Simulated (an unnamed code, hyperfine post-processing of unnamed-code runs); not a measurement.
## 17O NMR of paramagnetic CrBrO

Aim: the shifts that the unpaired electrons of Cr give to the NMR lines of 17O and 81Br in CrBrO at 340 K.

Main program and level: unnamed code; DFT, PBEsol+U, plane-wave PAW, default files (PAW set soft_2), collinear spin, scalar-relativistic.

In doubt: where a d or f shell is part filled, a hybrid can land on a higher state (unnamed code), so the values of those runs are not to be relied on.

## (1) Starting point

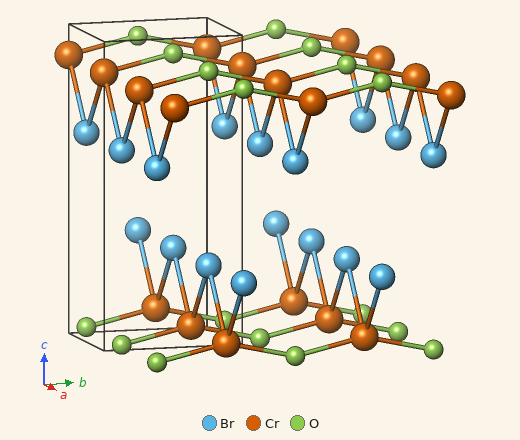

The cell as given, slightly off an axis (bromine blue, chromium orange, oxygen green). 3×2×1 cells are drawn. Some periodic images of atoms are drawn too.

The cell is an entry of the Crystallography Open Database; it need not be the form that is stable at ambient conditions. The atoms were relaxed beforehand at this level of theory at fixed cell, with all moments parallel.

## (2) All moments parallel

The hyperfine field is read from the state with all Cr moments parallel, which stands for the saturated paramagnet. A Hubbard U holds the open shell closer to the ion than the plain functional does, which changes how much spin reaches the ligands.

input.yaml

```yaml
crystal:
  lattice:
    - [3.232, 0.0, 0.0]
    - [0.0, 3.863, 0.0]
    - [0.0, 0.0, 8.36]
  atoms:
    - { symbol: Br, position: [0.5, 0.0, 0.6773378989] }
    - { symbol: Br, position: [0.0, 0.5, 0.3226621011] }
    - { symbol: Cr, position: [0.0, 0.0, 0.8998677585], spin: 3.0 }
    - { symbol: Cr, position: [0.5, 0.5, 0.1001322415], spin: 3.0 }
    - { symbol: O, position: [0.5, 0.0, 0.0483066293] }
    - { symbol: O, position: [0.0, 0.5, 0.9516933707] }
magnetization:
  spin_polarized: true
kpoints:
  mp_grid: { grid: [6, 5, 3] }
scf:
  lower_state_search: "off"
  occupations: { method: fermi_dirac, width: 0.02 }
hamiltonian:
  xc: pbesol
  hubbard: [{ species: Cr, l: d, u_eff: 3.7 }]
output:
  efg:
    contact_densities: true
    quadrupole_moments_barn: { Br: 0.2579, Cr: -0.15, O: -0.02558 }
  forces: false
  write_density: true
  write_potential: true
  elf: true
  volumetric_format: npy
```

Command:

```
> dft run input.yaml --threads 4 --pin off --max-ram 8192MiB --backend cpu --events-out ev --progress --plain --runs-dir out
```

Numbers of over 12 decimals in the logs are rounded to 6 here.

Output:

```text
[a pick of lines, long numbers rounded; other set-up, energy and force rows are left out]
Functional definition: PBEsol
Crystal: 6 atoms, lattice volume = 104.376 Å³
Basis set: ecut = 420 eV, 2061 PW (Γ)
Symmetry: 8 space group operations
Magnetic group: BNS 59.405 (UNI 503), of the structure as read, at distance tolerance 4.7e-5 Å
k-points: 24 of 90
Functional: x = pbesol(κ = 0.804, μ = 0.123457), c = pbesol(β = 0.046)
SCF iter   1: F=—  HF=-13289.833902 eV  |F-HF|=—  |Δ(HF+E_count)|=         —  Δρ=4.18e-2 (↑4.18e-2 ↓3.97e-2)  dr2=1.48e0  dr2_m=1.28e0  M=6.000 μB ∫|m|=7.183 μB  β_m=0.30  ethr=2.66e-3  ⟨swp⟩=1.0  Hψ=9402  notcnv=0
preconditioner: auto → Kerker (q_TF=auto, 2.444 Å⁻¹)  [metal: Δε(μ)=0.030 eV  Ē_g=10.085 eV  σ=0.020 eV  W_gap=0.32  n_scr=22 (ndim 8)  ℏωp=22.4 eV  f_vac=0.057  D(μ)=0.79/eV (n_scr^D=2)]
SCF iter   2: F=—  HF=-13290.756256 eV  |F-HF|=—  |Δ(HF+E_count)|=   9.22e-1  Δρ=2.98e-2 (↑2.89e-2 ↓2.98e-2)  dr2=9.53e-1  dr2_m=6.12e-1  M=6.000 μB ∫|m|=7.108 μB  β_m=0.65  ethr=2.66e-3  ⟨swp⟩=2.0  Hψ=2121  notcnv=0
preconditioner: auto → Resta (q_TF=auto, 2.444 Å⁻¹)  ε∞=5.8  [insulator: Δε(μ)=0.139 eV  Ē_g=10.228 eV  σ=0.020 eV  W_gap=0.94  n_scr=22 (ndim 8)  ℏωp=22.4 eV  f_vac=0.054  D(μ)=0.09/eV (n_scr^D=0)  ε∞_Penn≈5.8]
SCF iter   3: F=—  HF=-13292.004007 eV  |F-HF|=—  |Δ(HF+E_count)|=    1.25e0  Δρ=1.16e-2 (↑1.16e-2 ↓1.07e-2)  dr2=4.33e-1  dr2_m=5.72e-3  M=6.000 μB ∫|m|=6.905 μB  β_m=0.55  ethr=1.77e-3  ⟨swp⟩=2.6  Hψ=3556  notcnv=0  defer=35
SCF iter   4: F=—  HF=-13291.926178 eV  |F-HF|=—  |Δ(HF+E_count)|=   7.78e-2  Δρ=5.40e-3 (↑5.40e-3 ↓1.97e-3)  dr2=3.79e-2  dr2_m=1.02e-2  M=6.000 μB ∫|m|=6.808 μB  β_m=0.66  ethr=8.02e-4  ⟨swp⟩=2.2  Hψ=3202  notcnv=0  defer=94
SCF iter   5: F=—  HF=-13291.927345 eV  |F-HF|=—  |Δ(HF+E_count)|=   1.17e-3  Δρ=1.50e-3 (↑1.50e-3 ↓1.47e-3)  dr2=5.56e-3  dr2_m=9.86e-4  M=6.000 μB ∫|m|=6.760 μB  β_m=0.73  ethr=7.01e-5  ⟨swp⟩=2.0  Hψ=2666  notcnv=0  defer=94
SCF iter   6: F=—  HF=-13291.929901 eV  |F-HF|=—  |Δ(HF+E_count)|=   2.56e-3  Δρ=7.85e-4 (↑7.85e-4 ↓3.50e-4)  dr2=1.16e-3  dr2_m=1.30e-4  M=6.000 μB ∫|m|=6.717 μB  β_m=0.73  ethr=1.03e-5  ⟨swp⟩=2.0  Hψ=2839  notcnv=0  defer=94
SCF iter   7: F=—  HF=-13291.930612 eV  |F-HF|=—  |Δ(HF+E_count)|=   7.11e-4  Δρ=3.67e-4 (↑3.67e-4 ↓2.31e-4)  dr2=1.65e-4  dr2_m=5.58e-5  M=6.000 μB ∫|m|=6.696 μB  β_m=0.86  ethr=2.15e-6  ⟨swp⟩=2.0  Hψ=2639  notcnv=0  defer=94
SCF iter   8: F=—  HF=-13291.930851 eV  |F-HF|=—  |Δ(HF+E_count)|=   2.39e-4  Δρ=1.42e-4 (↑1.42e-4 ↓4.02e-5)  dr2=3.15e-5  dr2_m=3.06e-6  M=6.000 μB ∫|m|=6.683 μB  β_m=0.93  ethr=3.06e-7  ⟨swp⟩=2.6  Hψ=2976  notcnv=0  defer=94
SCF iter   9: F=—  HF=-13291.930864 eV  |F-HF|=—  |Δ(HF+E_count)|=   1.29e-5  Δρ=2.96e-5 (↑2.96e-5 ↓1.04e-5)  dr2=8.21e-7  dr2_m=2.74e-7  M=6.000 μB ∫|m|=6.682 μB  β_m=0.95  ethr=5.83e-8  ⟨swp⟩=2.2  Hψ=2365  notcnv=0  defer=94
SCF iter  10: F=—  HF=-13291.930865 eV  |F-HF|=—  |Δ(HF+E_count)|=   7.99e-7  Δρ=1.03e-5 (↑1.03e-5 ↓7.64e-6)  dr2=2.44e-7  dr2_m=1.03e-8  M=6.000 μB ∫|m|=6.681 μB  β_m=0.97  ethr=1.52e-9  ⟨swp⟩=2.4  Hψ=3020  notcnv=0  defer=94
SCF iter  11: F=-13291.930865 eV  HF=-13291.930865 eV  |F-HF|=2.98e-9  |Δ(HF+E_count)|=   1.51e-8  Δρ=1.53e-6 (↑1.33e-6 ↓1.53e-6)  dr2=5.45e-9  dr2_m=9.16e-10  M=6.000 μB ∫|m|=6.681 μB  ethr=1.85e-10  ⟨swp⟩=9.3  Hψ=5232  notcnv=0
SCF 1 converged in 11 iterations: F = -13291.930865 eV  dr2 = 5.45e-9
SCF converged after 11 iterations
Magnetization: 6.0000 μB (30.0000 up, 24.0000 down)
Absolute magnetization: 6.6777 μB (∫|ρ↑−ρ↓|, with the PAW one-centre terms)
Per-site moments (μB) at R_I (Å): [(-0.061314, 1.016489), (-0.061314, 1.016489), (2.513319, 0.816543), (2.513319, 0.816543), (-0.065218, 0.816543), (-0.065218, 0.816543)]
Free energy (F): -13291.930865 eV
Fermi energy:    7.173232 eV
--- PAW observables at the nuclei: V_zz in 10²¹ V/m², potentials from the cell's mean, atoms counted from 1 ---
  atom   1  Br V_zz =   -26.511276   η = 0.3020   by run symmetry: allowed   C_q = -165.3242 MHz
            electrostatic potential = -4908.674511 V   contact ρ = 292715.533800 e/Å³   contact ρ_s (e/Å³): all electrons +0.086129, valence +0.167325
  atom   2  Br V_zz =   -26.511276   η = 0.3020   by run symmetry: allowed   C_q = -165.3242 MHz
            electrostatic potential = -4908.674511 V   contact ρ = 292715.533800 e/Å³   contact ρ_s (e/Å³): all electrons +0.086129, valence +0.167325
  atom   3  Cr V_zz =    -1.797255   η = 0.0776   by run symmetry: allowed   C_q = +6.5186 MHz
            electrostatic potential = -2855.248878 V   contact ρ = 76138.282590 e/Å³   contact ρ_s (e/Å³): all electrons -1.730594, valence +4.105214
  atom   4  Cr V_zz =    -1.797255   η = 0.0776   by run symmetry: allowed   C_q = +6.5186 MHz
            electrostatic potential = -2855.248878 V   contact ρ = 76138.282590 e/Å³   contact ρ_s (e/Å³): all electrons -1.730594, valence +4.105214
  atom   5  O  V_zz =    -2.036055   η = 0.5153   by run symmetry: allowed   C_q = +1.2593 MHz
            electrostatic potential = -621.546320 V   contact ρ = 2142.970007 e/Å³   contact ρ_s (e/Å³): all electrons -0.388405, valence -0.505456
  atom   6  O  V_zz =    -2.036055   η = 0.5153   by run symmetry: allowed   C_q = +1.2593 MHz
            electrostatic potential = -621.546320 V   contact ρ = 2142.970007 e/Å³   contact ρ_s (e/Å³): all electrons -0.388405, valence -0.505456
--- Band table (eV; the first three rows and the last of 48) ---
  k-point 0 ↑: bands = ["-66.2252", "-66.2091", "-37.7132", "-37.6790", "-37.6753", "-37.6465", "-37.6376", "-37.6221", "-12.4884", "-11.1026", "-8.1256", "-7.9829", "-0.1559", "0.0864", "1.3341", "1.4460", "3.0229", "3.0733", "3.0830", "3.1227", "3.9708", "4.0111", "4.1943", "4.1955", "4.3165", "5.2668", "5.4983", "5.9492", "6.2988", "6.3440", "8.2024", "8.6689", "8.9321", "8.9508", "11.4780", "13.1957"]
  k-point 1 ↑: bands = ["-66.2253", "-66.2090", "-37.7132", "-37.6790", "-37.6752", "-37.6465", "-37.6376", "-37.6221", "-12.4879", "-11.1027", "-8.1797", "-7.9215", "-0.1558", "-0.0005", "1.4180", "1.4463", "3.0179", "3.0591", "3.1227", "3.2485", "3.9708", "4.0903", "4.0989", "4.1859", "4.2813", "5.3368", "5.3551", "5.8687", "6.0480", "6.5702", "8.0952", "8.7396", "8.8550", "9.0509", "12.1314", "13.1409"]
  k-point 2 ↑: bands = ["-66.2245", "-66.2114", "-37.7171", "-37.6894", "-37.6749", "-37.6415", "-37.6371", "-37.6202", "-12.3054", "-11.1496", "-8.0597", "-7.9484", "-0.4736", "0.5715", "1.1060", "1.3264", "2.1579", "2.8142", "3.2058", "3.4242", "3.4701", "3.9024", "4.1417", "4.1794", "4.5018", "5.4371", "5.5900", "5.6446", "5.7638", "6.0139", "8.6083", "8.9846", "8.9978", "9.3097", "12.5499", "14.2387"]
  k-point 23 ↓: bands = ["-63.1044", "-63.1044", "-34.7295", "-34.7295", "-34.6263", "-34.6263", "-34.5363", "-34.5363", "-11.3663", "-11.3663", "-7.2695", "-7.2695", "0.4928", "0.4928", "2.3837", "2.3837", "2.5400", "2.5400", "3.2726", "3.2726", "4.0288", "4.0288", "4.8444", "4.8444", "10.0571", "10.0571", "10.4045", "10.4045", "10.7452", "10.7452", "10.8517", "10.8517", "11.4273", "11.4273", "13.7609", "13.7609"]
Occupation matrices written to <dir>
```

Elapsed: 5.6 s, on 4 threads of Arm Neoverse V1, shared host; peak memory 0.58 GiB; 20 s of CPU time.

The cell holds 6.00 μB on 2 Cr, so S = 1.50. The contact field is B = (2μ₀/3) μB ρ_s, 7.769 T for 1 e/Å³, and A_iso = γB/(2πS) sums over all ions. The valence part leaves out the polarisation of the shells that the files keep in the core (H has none; for Li and Na most or all inner electrons count as valence):

| site | atom | atoms in cell | links to Cr | field (T) | valence part (T) | A_iso (MHz) |
| --- | --- | --- | --- | --- | --- | --- |
| O | 5 | 2 | bonded to 4 Cr at 1.98 to 2.04 Å | -3.02 | -3.93 | 11.6 |
| Br | 1 | 2 | bonded to 2 Cr at 2.46 Å | 0.669 | 1.30 | 5.15 |

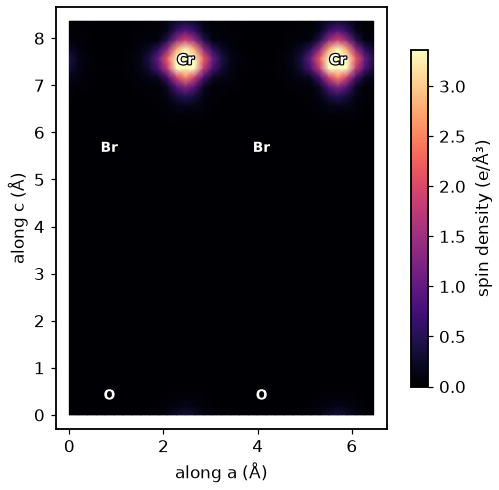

Spin density in the ac plane at fractional y = 0.000, with atoms of Br and Cr and O within 0.2 Å of it. The map starts off the cell's origin, so that atoms lie inside it.

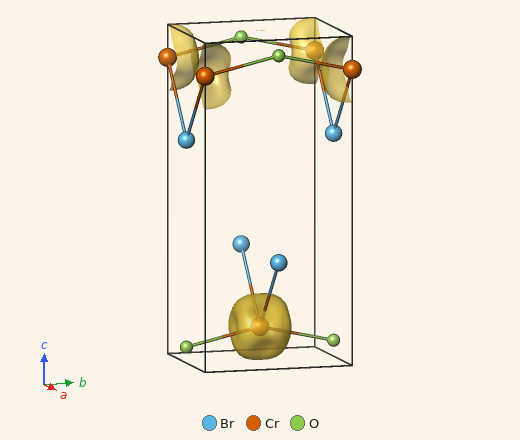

Surface of spin density = 0.33 e/Å³, which holds about 70 % of the integral of its size.

## (3) Spin flips

Above the ordering point the moments are not free: their couplings set the Weiss constant, which scales every shift. Reversing one ion measures these couplings, and shows at once how much of each shift that ion sends.

input.yaml, the sections that differ from step 2:

```yaml
crystal:
  lattice:
    - [3.232, 0.0, 0.0]
    - [0.0, 3.863, 0.0]
    - [0.0, 0.0, 8.36]
  atoms:
    - { symbol: Br, position: [0.5, 0.0, 0.6773378989] }
    - { symbol: Br, position: [0.0, 0.5, 0.3226621011] }
    - { symbol: Cr, position: [0.0, 0.0, 0.8998677585], spin: -2.5 }
    - { symbol: Cr, position: [0.5, 0.5, 0.1001322415], spin: 2.5 }
    - { symbol: O, position: [0.5, 0.0, 0.0483066293] }
    - { symbol: O, position: [0.0, 0.5, 0.9516933707] }
output:
  efg:
    contact_densities: true
    quadrupole_moments_barn: { Br: 0.2579, Cr: -0.15, O: -0.02558 }
  forces: false
# magnetization, kpoints, scf, hamiltonian: as in step 2
```

Output:

```text
[a pick of lines, long numbers rounded; other set-up, energy and force rows are left out]
[...]
atom   1  Br V_zz =   -26.676396   η = 0.2802   by run symmetry: allowed   C_q = -166.3539 MHz
[...]
atom   2  Br V_zz =   -26.676779   η = 0.2802   by run symmetry: allowed   C_q = -166.3562 MHz
[...]
atom   3  Cr V_zz =    -2.042837   η = 0.0072   by run symmetry: allowed   C_q = +7.4093 MHz
[...]
atom   4  Cr V_zz =    -2.042919   η = 0.0072   by run symmetry: allowed   C_q = +7.4096 MHz
[...]
atom   5  O  V_zz =    -1.835676   η = 0.7154   by run symmetry: allowed   C_q = +1.1354 MHz
[...]
atom   6  O  V_zz =    -1.836101   η = 0.7159   by run symmetry: allowed   C_q = +1.1357 MHz
[...]
Occupation matrices written to <dir>
```

Run time: 12 s. Hardware: 4 threads; peak memory 0.51 GiB.

The parallel state has -13291.9309 eV at zero smearing. Each flip reverses one ion with all its periodic images. It gives an energy and, by half the change of the contact field, the share of that set of ions in each shift at 340 K (ppm; atoms of one site can get unlike shares):

| atom reversed | energy (eV) | change (meV) | O | Br |
| --- | --- | --- | --- | --- |
| Cr3 | -13291.8899 | 40.9 | -6460 / -3470 | 955 / 1250 |

In mean-field theory Θ = ΔE (S + 1) / (6 S k_B): Θ = 132 K. Couplings between an ion and its own images are missing, and in this cell images lie no farther than 1.2 times the shortest distance between magnetic ions, so couplings that may matter are lost and this Θ is not relied on. Θ = 0 is used for the shifts.

## (4) Cost against result

Spin transfer to the ligands hangs on how far the functional delocalises the open shell, so other levels show how much the fields depend on it.

Contact fields (T) with all moments parallel; times on 4 threads of Arm Neoverse V1, shared host. PBE0 ran on a 4×4×2 mesh, against 6×5×3 for the first row. Each level takes the cutoff that its files ask for.

| level | moment (μB) | time | O | Br |
| --- | --- | --- | --- | --- |
| PBEsol +U Cr 3.7 eV | 6.00 | 5.6 s | -3.02 | 0.669 |
| PBEsol +U Cr 4.5 eV | 6.00 | 9.1 s | -3.57 | 0.165 |
| r2SCAN +U Cr 2 eV | 6.00 | 18 s | -0.271 | 1.54 |
| PBE0 (in doubt) | 6.00 | 36 s | -1.33 | 2.14 |

## (5) Shifts at temperature

The shift is δ = B · g μB (S + 1) / (3 k_B (T − Θ)) with g = 2; at 340 K and Θ = 0 K one tesla gives 3293 ppm. The anisotropy is a sum over point dipoles on the Cr ions, scaled alike; on atoms bound to Cr, spin in their own p shell adds an anisotropy that this leaves out.

| site | nucleus | δ_iso (ppm) | with the calculated Θ | reduced anisotropy (ppm) | asymmetry |
| --- | --- | --- | --- | --- | --- |
| O | 17O | -9940 | -16200 | -3060 | 0.75 |
| Br | 81Br | 2200 | 3600 | 1330 | 0.91 |

The reduced anisotropy is δ_zz − δ_iso, with zz the principal value farthest from δ_iso. The Weiss constant adds its own doubt: exchange couplings from semilocal functionals with a U can miss even their sign, and a Θ lower by 100 K would lower every shift by 23 %.

81Br MAS at 7.05 T (81.3 MHz), 62.5 kHz, 340 K; contact and dipolar shift alone, no orbital or quadrupolar part; lines under 1.5 % of the strongest are left out. NMR lines, with heights relative to the strongest:

| position (ppm) | label | intensity |
| --- | --- | --- |
| 666.7 | Br -2 | 6.2 |
| 1435.0 | Br -1 | 32 |
| 2203.4 | Br centre | 100 |
| 2971.7 | Br +1 | 29 |
| 3740.0 | Br +2 | 7.1 |

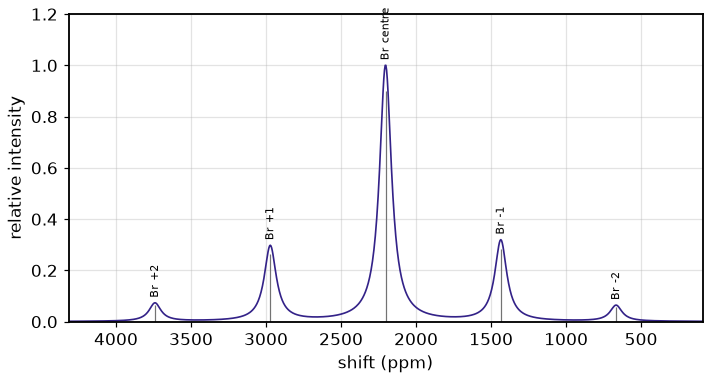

The NMR spectrum, broadened with Lorentzians of width 96 ppm; bars mark the lines.

## (6) A run that failed

One trial run was spoilt on purpose (an unknown element).

input.yaml

```yaml
crystal:
  lattice:
    - [3.232, 0.0, 0.0]
    - [0.0, 3.863, 0.0]
    - [0.0, 0.0, 8.36]
  atoms:
    - { symbol: BRx, position: [0.5, 0.0, 0.6773378989] }
    - { symbol: Br, position: [0.0, 0.5, 0.3226621011] }
    - { symbol: Cr, position: [0.0, 0.0, 0.8998677585], spin: 3.0 }
    - { symbol: Cr, position: [0.5, 0.5, 0.1001322415], spin: 3.0 }
    - { symbol: O, position: [0.5, 0.0, 0.0483066293] }
    - { symbol: O, position: [0.0, 0.5, 0.9516933707] }
magnetization:
  spin_polarized: true
kpoints:
  mp_grid: { grid: [6, 5, 3] }
scf:
  lower_state_search: "off"
  occupations: { method: fermi_dirac, width: 0.02 }
  max_iter: 75
hamiltonian:
  xc: pbesol
  hubbard: [{ species: Cr, l: d, u_eff: 3.7 }]
output:
  efg:
    contact_densities: true
    quadrupole_moments_barn: { Br: 0.2579, Cr: -0.15, O: -0.02558 }
  forces: true
```

Output:

```text
Error: YAML parse error: error: line 7 column 17: `BRx` is not an element symbol (H … Og, case-exact)
 --> <input>:7:17
  |
5 |     - [0.0, 0.0, 8.36]
6 |   atoms:
7 |     - { symbol: BRx, position: [0.5, 0.0, 0.6773378989] }
  |                 ^ `BRx` is not an element symbol (H … Og, case-exact)
8 |     - { symbol: Br, position: [0.0, 0.5, 0.3226621011] }
9 |     - { symbol: Cr, position: [0.0, 0.0, 0.8998677585], spin: 3.0 }
  |
```

It took 0.02 s on 4 threads; peak memory 0.021 GiB.

The program refused it. It gives no fields.

## (7) Summary of results

```json
{
  "spin of Cr": "1.50",
  "Weiss constant, mean field (rough, not used)": "132 K",
  "17O contact shift at 340 K, Θ = 0 K": "-9940 ppm",
  "81Br contact shift at 340 K, Θ = 0 K": "2200 ppm"
}
```

At 340 K the Cr moments shift 17O on O by -9940 ppm and 81Br on Br by 2200 ppm, scaled with a pure Curie law. No measured Weiss constant is at hand, and the one from single flips is too rough to scale with, so the shifts are given for a pure Curie law; each 30 K of Θ would move them by about 9 %. The calculated Θ of 132 K would multiply them by 1.63. Over the levels shown that keep the moment and carry no mark, the field at O runs from -3.57 T (PBEsol +U Cr 4.5 eV) to -0.271 T (r2SCAN +U Cr 2 eV). 1 further run of this session (trial settings, or flips that did not finish) is not shown. All this holds only well above the ordering temperature and the strongest exchange, neither of which is computed. The orbital (chemical) shift and the pseudocontact shift from g anisotropy are not included. For anions bound to the magnetic ion the point-dipole anisotropy lacks the spin in their own p orbitals, and their lines are broad and relax fast. On O and Br total and valence fields differ by over a quarter of the total (by up to 0.94 times the total); that core part hangs on the functional and on the program's treatment of the cores, and where it exceeds the total neither size nor sign of the shift is settled. The dipole sum is for a spherical crystallite; bulk susceptibility, which broadens real lines, and quadrupolar couplings are left out.

[Logs are printed without paths, hosts, clocks, repeated set-up lines and the standing remarks that a program may print on its own settings, such as how far it seeks lower states.]

[Hosts, paths, dates, database ids (printed as entryN), source tags and the programs' standing remarks are cut or masked in the printed files.]
